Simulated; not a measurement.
# Valence band of TaC at several photon energies

TaC, cubic, space group Fm3̄m (No. 225), a = 4.446 Å. A PBE calculation by the program (a plane-wave cutoff of 420 eV and 14 × 14 × 14 k-points); the density of states was taken on 26 × 26 × 26 k-points. Each shell's density of states is weighted with its atomic cross section and its angular factor (unpolarised light, analyser at 45°) and broadened (Gaussian of 0.15 eV, Lorentzian of 0.2 eV growing by 0.03 eV per eV of depth).

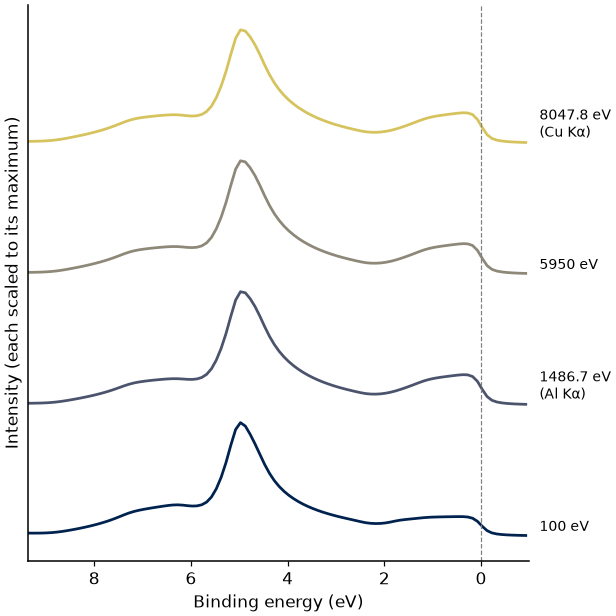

Shares of the plotted intensity:

| photon energy | Ta 5d (%) | C 2p (%) |
| --- | --- | --- |
| 100 eV | 37 | 56 |
| 1486.7 eV (Al Kα) | 97 | 1 |
| 5950 eV | 96 | 0 |
| 8047.8 eV (Cu Kα) | 95 | 0 |

The strongest peak in the plot stays near 5.0 eV at every photon energy. Ta 5d gives 37 % of the plotted intensity at 100 eV and 95 % at 8047.8 eV. Another strong line lies outside the plot: C 2s at 11.8 eV (with 100 eV photons).

The levels are Kohn–Sham ones, so measured peaks can lie elsewhere, and satellites and background are missing. The run has no spin–orbit coupling, which matters for Ta.

Measured cost: 4.5 s on 2 threads of Arm Neoverse V2, shared host (SCF, bands and DOS, PBE, TaC, 2 atoms, k-mesh 14×14×14, cutoff 420 eV, dense mesh 26×26×26).
